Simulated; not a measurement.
# Structure of LaAs

LaAs in the cubic space group Fm3̄m, a = 6.110 Å. Cell and atoms were relaxed with PBEsol.

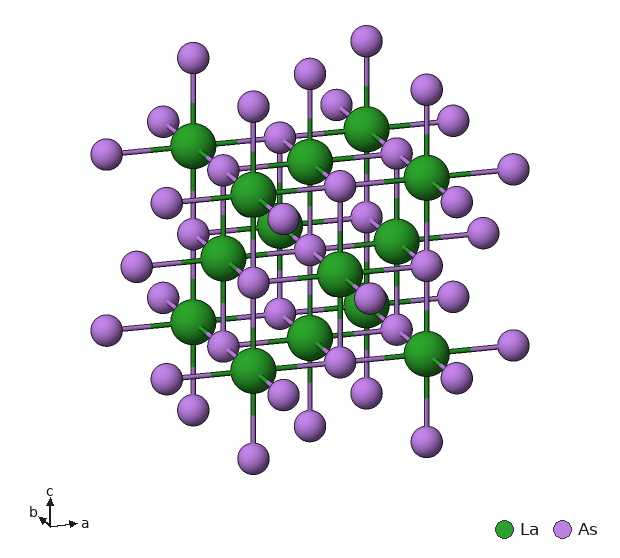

Atoms beyond the cell are drawn where they complete the neighbours of those inside.

**How many As atoms surround each La, and how are they arranged?** Six As, at the corners of a regular octahedron, 3.06 Å away.

**And seen from As: to which atoms is it bound?** To six La.

**Which formula do these two numbers give?** Each La has 6 bonds to As and each As has 6 to La, so there is 6/6 = 1 As for each La: LaAs.

Whether LaAs takes this structure at room conditions isn't tested here.

Measured cost: 4.5 s on 4 threads of Intel Xeon Platinum 8488C (Sapphire Rapids), shared host (cell relaxation, PBEsol, LaAs, 2 atoms, k-mesh 11×11×11, cutoff 420 eV).
